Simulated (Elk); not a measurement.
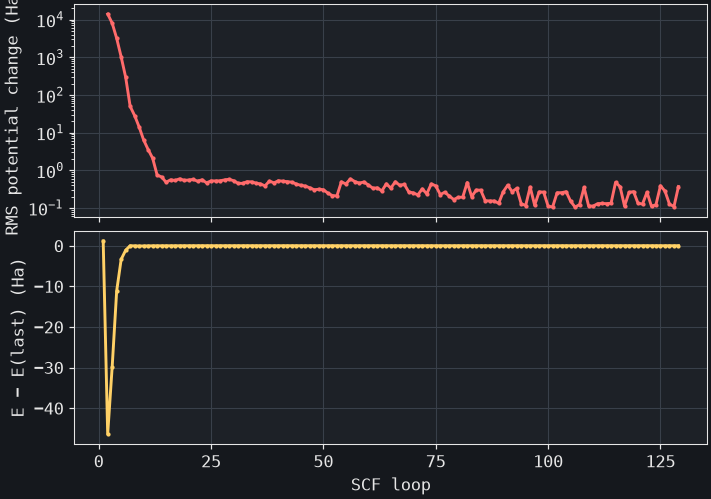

The plot shows the SCF loops of a calculation: RMS potential change, total energy less its last value. The target for the potential change is 10⁻⁶ Ha, and the program also tests an averaged energy change.

System: SnSe (P4/nmm, 4 atoms in the cell).
Method: DFT, TB-mBJ exchange potential with LDA correlation, all-electron APW+lo, Dirac cores, scalar-relativistic bands in Elk; R·Gmax 8, smearing of 0.027 eV, 6×6×3 k-mesh.

Q: Was self-consistency reached?

A: It was still iterating, at step 129, when the time limit ended it. The potential change stalls around 0.3 from about step 14 on.

Q: What is the potential change at the start and at the end?

A: It starts near 10⁴ and ends near 0.4 Ha.

Run time: the Elk run behind this (4 atoms in its input) was stopped at its time limit after 30 min of wall time on one thread (processor not recorded).
